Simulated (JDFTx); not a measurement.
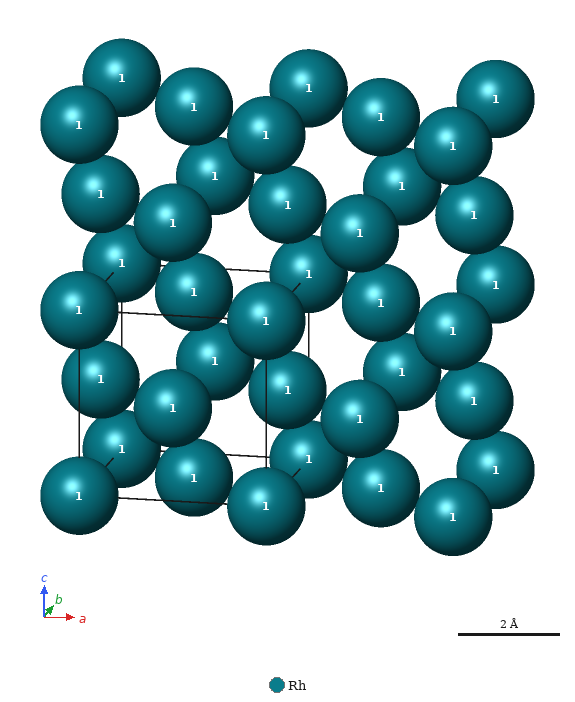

*The input geometry (spheres-only view of the cell 4 times as large as that of the calculation, set on its symmetry axes, repeated 2 × 1 × 2, seen slightly off an axis; atoms are numbered from 1 in the order of the input). An atom can appear more than once, as a periodic image.*

# Rh: band-structure run

System: Rh (Fm-3m, 1 atom in the cell).
Method: Kohn-Sham DFT of a periodic cell, PBE, PseudoDojo-SR-PBE-0.4.1-standard, no spin polarisation (JDFTx 1.7.0 (patched build)).

The structure derives from an entry of the Crystallography Open Database.

**Input file**
```
include Rh.lattice
coords-type Lattice
include Rh.ionpos

ion-species pseudo/Rh.upf
elec-cutoff 44
elec-ex-corr gga-PBE
elec-smearing Fermi 0.0018374661
elec-n-bands 14
electronic-minimize nIterations 30 energyDiffThreshold 1e-06
davidson-band-ratio 1.3
forces-output-coords Cartesian
include path.kpoints
symmetries none
fix-electron-density run.$VAR

dump-name bands.$VAR
dump End Ecomponents EigStats BandEigs Kpoints Forces
```

**File Rh.lattice**
```
lattice \
    0.0000000000     3.5864167256     3.5864167256 \
    3.5864167256     0.0000000000     3.5864167256 \
    3.5864167256     3.5864167256     0.0000000000
```

**File Rh.ionpos**
```
ion Rh     0.0000000000     0.0000000000     0.0000000000 1
```

**File path.kpoints**
```
kpoint +0.0000000000 +0.0000000000 +0.0000000000 0.020000000000
kpoint +0.0714285714 +0.0000000000 +0.0714285714 0.020000000000
kpoint +0.1428571429 +0.0000000000 +0.1428571429 0.020000000000
kpoint +0.2142857143 +0.0000000000 +0.2142857143 0.020000000000
kpoint +0.2857142857 +0.0000000000 +0.2857142857 0.020000000000
kpoint +0.3571428571 +0.0000000000 +0.3571428571 0.020000000000
kpoint +0.4285714286 +0.0000000000 +0.4285714286 0.020000000000
kpoint +0.5000000000 +0.0000000000 +0.5000000000 0.020000000000
kpoint +0.5000000000 +0.0833333333 +0.5833333333 0.020000000000
kpoint +0.5000000000 +0.1666666667 +0.6666666667 0.020000000000
kpoint +0.5000000000 +0.2500000000 +0.7500000000 0.020000000000
kpoint +0.4375000000 +0.3125000000 +0.7500000000 0.020000000000
kpoint +0.3750000000 +0.3750000000 +0.7500000000 0.020000000000
kpoint +0.3281250000 +0.3281250000 +0.6562500000 0.020000000000
kpoint +0.2812500000 +0.2812500000 +0.5625000000 0.020000000000
kpoint +0.2343750000 +0.2343750000 +0.4687500000 0.020000000000
kpoint +0.1875000000 +0.1875000000 +0.3750000000 0.020000000000
kpoint +0.1406250000 +0.1406250000 +0.2812500000 0.020000000000
kpoint +0.0937500000 +0.0937500000 +0.1875000000 0.020000000000
kpoint +0.0468750000 +0.0468750000 +0.0937500000 0.020000000000
kpoint +0.0000000000 +0.0000000000 +0.0000000000 0.020000000000
kpoint +0.0833333333 +0.0833333333 +0.0833333333 0.020000000000
kpoint +0.1666666667 +0.1666666667 +0.1666666667 0.020000000000
kpoint +0.2500000000 +0.2500000000 +0.2500000000 0.020000000000
kpoint +0.3333333333 +0.3333333333 +0.3333333333 0.020000000000
kpoint +0.4166666667 +0.4166666667 +0.4166666667 0.020000000000
kpoint +0.5000000000 +0.5000000000 +0.5000000000 0.020000000000
kpoint +0.5250000000 +0.4500000000 +0.5250000000 0.020000000000
kpoint +0.5500000000 +0.4000000000 +0.5500000000 0.020000000000
kpoint +0.5750000000 +0.3500000000 +0.5750000000 0.020000000000
kpoint +0.6000000000 +0.3000000000 +0.6000000000 0.020000000000
kpoint +0.6250000000 +0.2500000000 +0.6250000000 0.020000000000
kpoint +0.5625000000 +0.2500000000 +0.6875000000 0.020000000000
kpoint +0.5000000000 +0.2500000000 +0.7500000000 0.020000000000
kpoint +0.5000000000 +0.2916666667 +0.7083333333 0.020000000000
kpoint +0.5000000000 +0.3333333333 +0.6666666667 0.020000000000
kpoint +0.5000000000 +0.3750000000 +0.6250000000 0.020000000000
kpoint +0.5000000000 +0.4166666667 +0.5833333333 0.020000000000
kpoint +0.5000000000 +0.4583333333 +0.5416666667 0.020000000000
kpoint +0.5000000000 +0.5000000000 +0.5000000000 0.020000000000
kpoint +0.4791666667 +0.4791666667 +0.5416666667 0.020000000000
kpoint +0.4583333333 +0.4583333333 +0.5833333333 0.020000000000
kpoint +0.4375000000 +0.4375000000 +0.6250000000 0.020000000000
kpoint +0.4166666667 +0.4166666667 +0.6666666667 0.020000000000
kpoint +0.3958333333 +0.3958333333 +0.7083333333 0.020000000000
kpoint +0.3750000000 +0.3750000000 +0.7500000000 0.020000000000
kpoint +0.6250000000 +0.2500000000 +0.6250000000 0.020000000000
kpoint +0.5833333333 +0.1666666667 +0.5833333333 0.020000000000
kpoint +0.5416666667 +0.0833333333 +0.5416666667 0.020000000000
kpoint +0.5000000000 +0.0000000000 +0.5000000000 0.020000000000
```

Command:
```bash
jdftx -c 1 -i bands.in -o bands.out
```

**Log**
```
*************** JDFTx 1.7.0 (patched build) ***************

Input parsed successfully to the following command list (including defaults):
[... the input with its defaults ...]

---------- Initializing the Grid ----------
R =
[            0      3.58642      3.58642  ]
[      3.58642            0      3.58642  ]
[      3.58642      3.58642            0  ]
unit cell volume = 92.2597
G =
[   -0.87597    0.87597    0.87597  ]
[    0.87597   -0.87597    0.87597  ]
[    0.87597    0.87597   -0.87597  ]
Minimum fftbox size, Smin = [  32  32  32  ]
Chosen fftbox size, S = [  32  32  32  ]

---------- Exchange Correlation functional ----------
Initalized PBE GGA exchange.
Initalized PBE GGA correlation.

---------- Setting up pseudopotentials ----------
Width of ionic core gaussian charges (only for fluid interactions / plotting) set to 0

Reading pseudopotential file 'pseudo/Rh.upf':
  'Rh' pseudopotential, 'PBE' functional
  Generated using ONCVPSP code by D. R. Hamann
  17 valence electrons, 4 orbitals, 6 projectors, 1001 radial grid points, with lMax = 2
    4S    l: 0   occupation:  2.0   eigenvalue: -3.031635
    4P    l: 1   occupation:  6.0   eigenvalue: -1.852936
    4D    l: 2   occupation:  8.0   eigenvalue: -0.218303
    5S    l: 0   occupation:  1.0   eigenvalue: -0.158036
  Core radius for overlap checks: 1.34 bohrs.

Initialized 1 species with 1 total atoms.

Folded 50 k-points by 1x1x1 to 50 k-points.

---------- Setting up k-points, bands, fillings ----------
No reducable k-points.
Computing the number of bands and number of electrons
Calculating initial fillings.
nElectrons:  17.000000   nBands: 14   nStates: 50

----- Setting up reduced wavefunction bases (one per k-point) -----
average nbasis = 1281.540 , ideal nbasis = 1286.131

---------- Setting up ewald sum ----------
Optimum gaussian width for ewald sums = 1.828365 bohr.
Real space sum over 2197 unit cells with max indices [  6  6  6  ]
Reciprocal space sum over 2197 terms with max indices [  6  6  6  ]

---------- Allocating electronic variables ----------
Reading n from file 'run.n' ... done
Initializing wave functions:  linear combination of atomic orbitals
Note: number of bands (14) exceeds available atomic orbitals (10)

----------- Band structure minimization -------------
Minimization will be done independently for each quantum number.

---- Minimization of quantum number:     0  [ +0.0000000 +0.0000000 +0.0000000 ]  0.040000000 ----
BandDavidson: Iter:   0  Eband: +0.317783077980255
BandDavidson: Iter:   1  Eband: +0.255483295824714  dEband: -6.229978e-02
BandDavidson: Iter:   2  Eband: +0.248799718051384  dEband: -6.683578e-03
BandDavidson: Iter:   3  Eband: +0.243274400627165  dEband: -5.525317e-03
[... 574 lines of inner loops ...]
BandDavidson: Iter:   5  Eband: +0.229233927135745  dEband: -4.186893e-06
BandDavidson: Iter:   6  Eband: +0.229233210949048  dEband: -7.161867e-07
BandDavidson: Converged (dEband<1.000000e-06)
	FillingsUpdate:  mu: +0.848757756  nElectrons: 17.000000
WARNING: these k-points are no uniform mesh, so that mu and the fillings of partly filled bands are only those of these points: take mu from the calculation that made the density or potential.

Dumping 'bands.eigStats' ...
	eMin: -2.062273 at state 0 ( [ +0.000000 +0.000000 +0.000000 ] spin 0 )
	HOMO: +0.847495 at state 5 ( [ +0.357143 +0.000000 +0.357143 ] spin 0 )
	mu  : +0.848758
	LUMO: +0.848802 at state 44 ( [ +0.395833 +0.395833 -0.291667 ] spin 0 )
	eMax: +1.793450 at state 10 ( [ +0.500000 +0.250000 -0.250000 ] spin 0 )
	HOMO-LUMO gap: +0.001307
	Optical gap  : +0.005559 at state 48 ( [ -0.458333 +0.083333 -0.458333 ] spin 0 )
Done!
```

**Results in brief**

- outcome: converged
- space group (tolerance 0.01 Å): Fm-3m (225)
- electrons treated: 17
- gap on the band path: 0.00 eV
- hardware: 1 thread of Arm Neoverse V1, 24 GiB of memory available, shared host
- wall time: 6 s
- peak memory: 0.08 GiB
